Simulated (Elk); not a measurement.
# Electronic structure of magnetic CrBr2

How do the spin channels of CrBr2 fill?

Calculated with Elk 11.2.3 (patched build); PBE with U = 4.40 eV, J = 0.90 eV on Cr d; all-electron APW+lo, Dirac cores, scalar-relativistic bands.

## Step 1: The starting structure

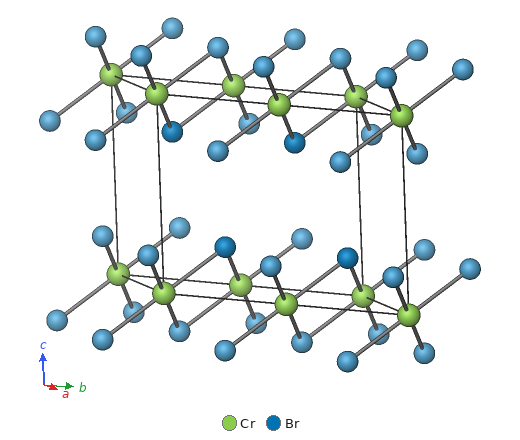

The starting structure, seen slightly off an axis (chromium green, bromine blue). Some periodic images of atoms are drawn too.

The cell comes from a database of computed structures and need not be the stable phase.

## Step 2: Ground-state run

Bands and densities of states are read from a converged potential, so the magnetic state comes first.

This is the lowest of the starts that converged (antiferro q=(0,1/2,0) +-). Its cell is doubled, so bands are folded, the special points are those of the doubled cell and densities of states count per doubled cell.

The last three numbers of an atom's line are a seed field in its sphere. It points against the wanted moment and shrinks by the factor reducebf each loop.

The input, elk.in:

```
tasks
  0

xctype
  20

reducebf
  0.6

epsengy
  1e-05

maxscl
  100

rgkmax
  7.0

nempty
  12

swidth
  0.003

lmaxi
  3

spinpol
  .true.

sppath
  './'

avec
  7.07639883738 -3.46019246913 0.00000000000
  14.15279767475 6.92038493825 0.00000000000
  -1.37354176451 0.00000000000 12.21886707662

atoms
  2
  'Cr.in'
  2
  0.0000000000 0.0000000000 0.0000000000   0.000000 0.000000 -0.225000
  0.0000000000 0.5000000000 0.0000000000   0.000000 0.000000 0.225000
  'Br.in'
  4
  0.6457740000 0.3228870000 0.2332280000   0.000000 0.000000 0.000000
  0.6457740000 0.8228870000 0.2332280000   0.000000 0.000000 0.000000
  0.3542260000 0.1771130000 0.7667720000   0.000000 0.000000 0.000000
  0.3542260000 0.6771130000 0.7667720000   0.000000 0.000000 0.000000

ngridk
  6 3 6

dft+u
  1 1
  1 2 0.161697 0.033074
```

On the command line:

```console
$ OMP_NUM_THREADS=8 elk
```

Numbers of over 12 decimals in the logs are rounded to 6 here.

The log of the run:

```text
Warning(gndstate): forces or DFT+U at lmaxo under 8 : 6
  [figures from our tests cut]: type lmaxo 8 and lmaxapw 10

--- INFO.OUT ---
┌─────────────────────────┐
│ Elk code version 11.2.3 │
└─────────────────────────┘

All units are atomic (Hartree, Bohr, etc.)

┌─────────────────────────────────────────────────┐
│ Ground-state run starting from atomic densities │
└─────────────────────────────────────────────────┘

Lattice vectors :
   7.076398837      -3.460192469       0.000000000
   14.15279767       6.920384938       0.000000000
  -1.373541765       0.000000000       12.21886708

Species : 1 (Cr)
 parameters loaded from : Cr.in
 name : chromium
 nuclear charge    :   -24.00000000
 electronic charge :    24.00000000
 atomic mass :    94783.09202
 muffin-tin radius :    2.379756054
 number of radial points in muffin-tin :    993
 inner part over the whole radius :   0.9882574539E-02
 number on inner part of muffin-tin    :    699
 approximate nuclear radius :   0.6987106690E-04
 number of mesh points to nuclear radius :    328
 atomic positions (lattice), magnetic fields (Cartesian) :
  1 :   0.00000000  0.00000000  0.00000000    0.00000000  0.00000000 -0.22500000
  2 :   0.00000000  0.50000000  0.00000000    0.00000000  0.00000000  0.22500000

Species : 2 (Br)
 parameters loaded from : Br.in
 name : bromine
 nuclear charge    :   -35.00000000
 electronic charge :    35.00000000
 atomic mass :    145656.0816
 muffin-tin radius :    2.379756054
 number of radial points in muffin-tin :    993
 inner part over the whole radius :   0.9958642376E-02
 number on inner part of muffin-tin    :    703
 approximate nuclear radius :   0.7858070945E-04
 number of mesh points to nuclear radius :    344
 atomic positions (lattice), magnetic fields (Cartesian) :
  1 :  -0.35422600  0.32288700  0.23322800    0.00000000  0.00000000  0.00000000
  2 :  -0.35422600 -0.17711300  0.23322800    0.00000000  0.00000000  0.00000000
  3 :   0.35422600  0.17711300 -0.23322800    0.00000000  0.00000000  0.00000000
  4 :   0.35422600 -0.32288700 -0.23322800    0.00000000  0.00000000  0.00000000

Total number of atoms per unit cell :    6
Total muffin-tin volume :    338.7171456
 ratio of muffin-tin to unit cell volume :   0.2830307943

Spin treatment :
 spin-polarised
 global magnetic field (Cartesian) :    0.000000000       0.000000000       0.000000000
 collinear magnetisation in z-direction

Number of Bravais lattice symmetries :    2
Number of crystal symmetries         :    2
Crystal has inversion symmetry
Real symmetric eigensolver will be used

k-point grid :      6     3     6
k-point offset :    0.000000000       0.000000000       0.000000000
k-point set is reduced with full crystal symmetry group
Total number of k-points :       56

Muffin-tin radius times maximum |G+k| :    7.000000000
 using average radius
Maximum |G+k| for APW functions       :    2.941477967
Maximum (1/2)|G+k|²                   :    4.326146314
Maximum |G| for potential and density :    12.00000000
Constant for pseudocharge density :    7
 order of it for each species :   14  14
 order of it for pair densities of each species (exact exchange by exxq0 0: 14) :   10  10
Radial integration step length :    1

G-vector grid sizes :     32    63    48
Number of G-vectors :    34873

Maximum angular momentum used for
 APW functions            :    8
 outer part of muffin-tin :    6
 inner part of muffin-tin :    3

Number of empty states         :     72
Total number of valence states :    242
Total number of core states    :     92

Third-order local-orbitals added for an l without core states : T
Total number of local-orbitals :    126

Exchange-correlation functional :     20     0     0
 Perdew-Burke-Ernzerhof, Phys. Rev. Lett. 77, 3865 (1996)
 gradient requirement :    1
 generalised gradient approximation (GGA)

DFT+U calculation
 fully localised limit (FLL)
 see Phys. Rev. B 52, R5467 (1995)
 species : 1 (Cr), l = 2, U =   0.16169700, J =   0.03307400

Smearing type :    3
 Fermi-Dirac
Smearing width :   0.3000000000E-02
Effective electronic temperature (K) :    947.3250744

Mixing type :    3
 Broyden mixing, J. Phys. A: Math. Gen. 17, L317 (1984)

Kohn-Sham potential initialised from atomic data

┌──────────────────────────────┐
│ Self-consistent loop started │
└──────────────────────────────┘

┌─────────────────┐
│ Loop number : 1 │
└─────────────────┘

Energies :
 Fermi                       :     0.67603086182955E-01
 sum of occupied eigenvalues :     -7314.1768013975
 electron kinetic            :      12809.922979849
 core electron kinetic       :      11670.089639637
 Coulomb                     :     -24873.067215838
 Coulomb potential           :     -19514.326567705
 nuclear-nuclear             :     -1347.1173797894
 electron-nuclear            :     -27562.869348347
 Hartree                     :      4036.9195122984
 Madelung                    :     -15115.903931986
 xc potential                :     -609.49523400796
 xc effective B-field        :    -0.405218
 external B-field            :      0.000000
 exchange                    :     -457.17678844284
 correlation                 :     -8.960085
 DFT+U                       :     0.331981
 electron entropic           :    -0.18892805722402E-02
 total energy                :     -12528.951018297
 (external B-field energy excluded from total)

Density of states at Fermi energy :    53.70832951
 (states/Hartree/unit cell)

Estimated indirect band gap :   0.9998682171E-02
 from k-point 26 to k-point 56
Estimated direct band gap   :   0.1142861181E-01
 at k-point 20

Charges :
 core                        :    92.00000000
 valence                     :    96.00000000
 interstitial                :    9.800631021
 muffin-tins (core leakage)
  species : 1 (Cr)
   atom 1                    :    21.97383433     ( -0.2229967091E-06)
   atom 2                    :    21.97478323     ( -0.2229967091E-06)
  species : 2 (Br)
   atom 1                    :    33.56262936     (  0.2635938355E-04)
   atom 2                    :    33.56274635     (  0.2635938354E-04)
   atom 3                    :    33.56274635     (  0.2635938354E-04)
   atom 4                    :    33.56262936     (  0.2635938355E-04)
 total in muffin-tins        :    178.1993690
 total calculated charge     :    188.0002912
 total charge                :    188.0000000
 error                       :   0.2912162889E-03

Moments :
 interstitial                :  -0.1928941774E-03
 muffin-tins
  species : 1 (Cr)
   atom 1                    :    3.136733916
   atom 2                    :   -3.137176259
  species : 2 (Br)
   atom 1                    :  -0.2125303810E-01
   atom 2                    :   0.2118523412E-01
   atom 3                    :   0.2118523412E-01
   atom 4                    :  -0.2125303810E-01
 total in muffin-tins        :  -0.5779512507E-03
 total moment                :  -0.7708454281E-03

[... earlier loops left out ...]

┌──────────────────┐
│ Loop number : 24 │
└──────────────────┘

Energies :
 Fermi                       :     0.99271398964567E-01
 sum of occupied eigenvalues :     -7297.3450480804
 electron kinetic            :      12816.308838372
 core electron kinetic       :      11668.817881448
 Coulomb                     :     -24878.169579310
 Coulomb potential           :     -19506.255038071
 nuclear-nuclear             :     -1347.1173797894
 electron-nuclear            :     -27580.963783385
 Hartree                     :      4049.9115838643
 Madelung                    :     -15125.042060274
 xc potential                :     -606.85488759368
 xc effective B-field        :    -0.543960
 external B-field            :      0.000000
 exchange                    :     -458.01534885090
 correlation                 :     -8.958535
 DFT+U                       :     0.434239
 electron entropic           :    -0.24204393279045E-07
 total energy                :     -12528.400386327
 (external B-field energy excluded from total)

Density of states at Fermi energy :   0.1628851185E-03
 (states/Hartree/unit cell)

Estimated indirect band gap :   0.8828383012E-01
 from k-point 54 to k-point 12
Estimated direct band gap   :   0.9093410740E-01
 at k-point 20

Charges :
 core                        :    92.00000000
 valence                     :    96.00000000
 interstitial                :    9.201780222
 muffin-tins (core leakage)
  species : 1 (Cr)
   atom 1                    :    22.43841370     ( -0.2229970057E-06)
   atom 2                    :    22.43841413     ( -0.2229969489E-06)
  species : 2 (Br)
   atom 1                    :    33.48034797     (  0.2647254672E-04)
   atom 2                    :    33.48034801     (  0.2647254640E-04)
   atom 3                    :    33.48034801     (  0.2647254640E-04)
   atom 4                    :    33.48034797     (  0.2647254672E-04)
 total in muffin-tins        :    178.7982198
 total calculated charge     :    188.0007556
 total charge                :    188.0000000
 error                       :   0.7556062001E-03

Moments :
 interstitial                :   0.3340109056E-05
 muffin-tins
  species : 1 (Cr)
   atom 1                    :    3.662270734
   atom 2                    :   -3.662272268
  species : 2 (Br)
   atom 1                    :  -0.1008321707E-01
   atom 2                    :   0.1008231296E-01
   atom 3                    :   0.1008231296E-01
   atom 4                    :  -0.1008321707E-01
 total in muffin-tins        :  -0.3341884853E-05
 total moment                :  -0.1775796577E-08

┌──────────────────────────────┐
│ Self-consistent loop stopped │
└──────────────────────────────┘

Warning : forces or DFT+U at lmaxo under 8 : 6

Wrote STATE.OUT
```

Wall time 10 min (8 threads of Arm Neoverse V2, shared host); peak memory 1.2 GiB; 69 min of CPU time.

Spin moment in the muffin-tin sphere by atom:

```csv
atom,spin moment in the muffin-tin sphere (μB)
Cr1,3.66
Cr2,-3.66
Br3,-0.01
Br4,0.01
Br5,0.01
Br6,-0.01
```

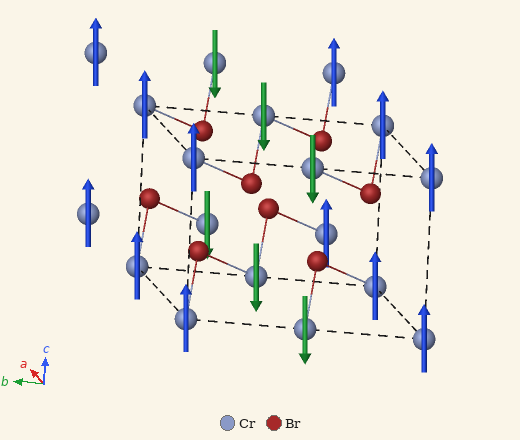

Spin moment in the muffin-tin sphere as arrows, the longest 3.66 μB. Up and down stand for the sign. Arrows give size and sign along the axis of quantisation, drawn up and down the page. The two directions have two colours. Bonds to atoms that aren't drawn are left out. 2×1×1 cells are drawn. Some periodic images of atoms are drawn too.

This step gave:

```
density of states at the Fermi level : 5.99e-6 states/eV/cell
moment between the spheres           : 0 μB
magnetization                        : 0 μB
final state                          : antiferromagnetic
```

## Step 3: Bands and density of states

The potential is kept. Point names follow a standard table for this cell's lattice and can differ from other conventions. The density of states is interpolated from the levels on the mesh (so its value at the Fermi level can differ from the smeared one of the ground-state run), and the bands are solved anew along a path of special points.

Changes to elk.in since step 2:

```diff
@@ -1,3 +1,5 @@
 tasks
-  0
+  10
+  20
+  15
 
@@ -42,4 +44,4 @@
   2
-  0.0000000000 0.0000000000 0.0000000000   0.000000 0.000000 -0.225000
-  0.0000000000 0.5000000000 0.0000000000   0.000000 0.000000 0.225000
+  0.0000000000 0.0000000000 0.0000000000   0.000000 0.000000 -0.000225
+  0.0000000000 0.5000000000 0.0000000000   0.000000 0.000000 0.000225
   'Br.in'
@@ -57 +59,15 @@
   1 2 0.161697 0.033074
+
+wplot
+  300 60 1
+  -0.35000 0.25000
+
+plot1d
+  7 84
+  0.00000000 0.00000000 0.00000000
+  0.00000000 -0.50000000 0.00000000
+  0.00000000 0.00000000 0.50000000
+  0.00000000 0.00000000 0.00000000
+  -0.50000000 -0.50000000 0.00000000
+  -0.50000000 -1.00000000 0.50000000
+  0.00000000 0.00000000 0.00000000
```

On the command line:

```console
$ OMP_NUM_THREADS=8 elk
```

The log of the run:

```text
┌─────────────────────────────────┐
│ Elk code version 11.2.3 started │
└─────────────────────────────────┘

Info(readinput): the functional depends on the density's gradient
 muffin-tin radial points multiplied by    2.00000
 (not where nrmtscf is given)

┌───────────────────┐
│ Current task : 10 │
└───────────────────┘
Info(checkmt): changed muffin-tin radius of species 1 (Cr) from   2.4000 to   2.3798
Info(checkmt): changed muffin-tin radius of species 2 (Br) from   2.4000 to   2.3798

Info(writedos):
 Total density of states written to TDOS.OUT

 Partial density of states written to PDOS_Sss_Aaaaa.OUT
 for all species and atoms

 Spin-quantisation axis :    0.000000000       0.000000000       1.000000000

 Eigenvalues of a random matrix symmetrised with the site
 symmetries in the Yₗₘ basis written to ELMIREP.OUT for all
 species and atoms. Degenerate eigenvalues correspond to
 irreducible representations of each site symmetry group

 Interstitial density of states written to IDOS.OUT

 Fermi energy is at zero in plots

 DOS units are states/Hartree/unit cell

┌───────────────────┐
│ Current task : 20 │
└───────────────────┘

Info(bandstr):
 Band structure plot written to BAND.OUT

 Fermi energy is at zero in plot

 Vertex location lines written to BANDLINES.OUT

┌───────────────────┐
│ Current task : 15 │
└───────────────────┘

Info(writelsj):
 muffin-tin L, S and J expectation values written to LSJ.OUT

┌──────────────────┐
│ Elk code stopped │
└──────────────────┘
```

It took 68 s on 8 threads; peak memory 1.7 GiB.

The electronic bands at the labelled points (eV, zero at the Fermi level; # counts the bands kept):

```csv
point,up #14,up #15,up #16,up #17,down #14,down #15,down #16,down #17
Γ,-2.38,-2.04,-1.26,1.53,-2.38,-2.04,-1.26,1.53
X,-2.37,-1.89,-1.22,1.31,-2.37,-1.89,-1.22,1.31
Y,-2.39,-2.07,-1.26,1.60,-2.39,-2.07,-1.26,1.60
Γ,-2.38,-2.04,-1.26,1.53,-2.38,-2.04,-1.26,1.53
Z,-2.25,-2.15,-1.26,1.14,-2.26,-2.15,-1.26,1.14
R,-2.26,-2.07,-1.26,1.53,-2.26,-2.07,-1.26,1.53
Γ,-2.38,-2.04,-1.26,1.53,-2.38,-2.04,-1.26,1.53
```

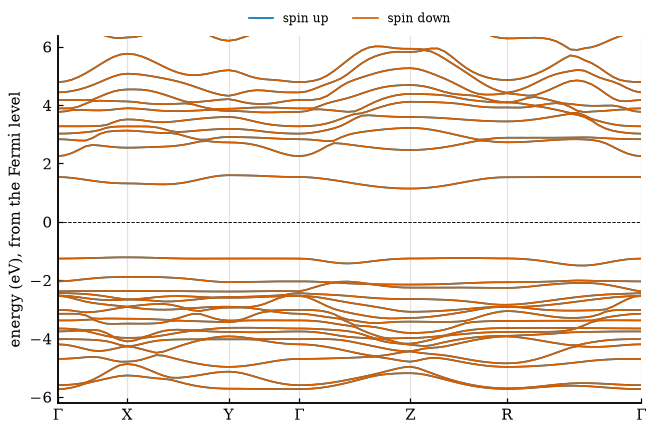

Electronic bands along the path; the two colours are the two spins.

The density of states has structure finer than the step of the table below, so its rows give means over 1 eV, whole bins alone (the curve runs from -9.52 to 6.75 eV). Peaks (eV: height): up = down -3.9: 7.39, -3.4: 6.27, -2.1: 6.81, -1.3: 5.55; Cr1 d up -3.9: 1.35, -2.1: 4.41, -1.3: 3.44, 1.4: 3.03; Cr1 d down 2.7: 3.19, 3.0: 3.61, 3.5: 2.86, 3.9: 2.67; Br3 p up -5.3: 0.610, -4.7: 0.673, -3.9: 0.955, -3.0: 1.00; Br3 p down -4.7: 0.711, -3.9: 0.920, -3.4: 0.846, -2.7: 0.677.

Density of states against energy, zero at the Fermi level; means over each step; values in states/eV/cell:

```csv
energy (eV),up = down,Cr1 d up,Cr1 d down,Br3 p up,Br3 p down
-7,0,0,0,0,0
-6,0.330,0.0288,0.00239,0.0379,0.0397
-5,3.12,0.262,0.0216,0.376,0.392
-4,4.54,0.693,0.0778,0.568,0.608
-3,4.98,0.864,0.0882,0.741,0.643
-2,2.04,1.35,0.00757,0.121,0.0783
-1,0.993,0.617,0.00362,0.0131,0.103
0,0,0,0,0,0
1,0.905,0.638,0.00307,0.0342,0.0340
2,0.143,0.0669,0.0268,0.00476,0.00472
3,2.76,0.0211,1.78,0.0384,0.0380
4,3.20,0.0216,1.53,0.0583,0.0468
5,2.21,0.0121,0.238,0.0474,0.0553
6,1.46,0.0117,0.133,0.0349,0.0326
```

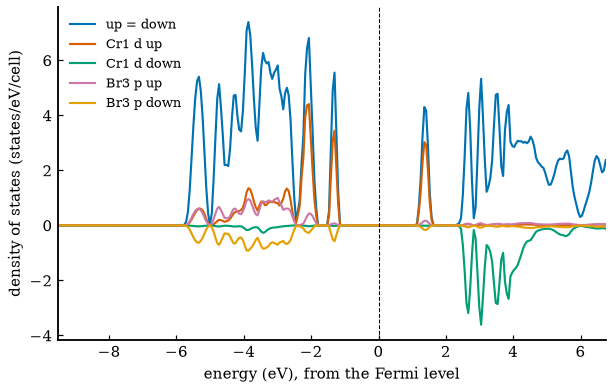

Density of states, plotted against energy. Down spins are drawn negative.

## Step 4: Results

```yaml
state: antiferromagnetic
largest_moment: 3.66 μB
```

What this shows: Right at the Fermi level (the table gives means over its steps) the density of states is 0 states/eV a cell for spin up and 0 for spin down: a gap in both channels. Within the window shown, the centres of the Cr1 d states of the two spins lie 5.2 eV apart, a rough measure of the splitting of the spins, to which the U adds. The state is the lowest of the starts that converged. These are Kohn–Sham levels without spin–orbit coupling. With a GGA and lmaxo under 10 this build's totals carry angular errors that reach some ten meV an atom in oxides, so smaller differences are in doubt.

[Logs and program files are shortened in this print: banners, set-up blocks, solver, clock and traceback lines can be left out without a mark of their own.]

[Logs are printed without paths, hosts, clocks, repeated set-up lines and the standing remarks that a program may print on its own settings, such as how far it seeks lower states.]

[Hosts, paths, dates, database ids (printed as entryN), source tags and the programs' standing remarks are cut or masked in the printed files.]

[Where a cell is said to come from a database of computed structures, the database is the Materials Project.]
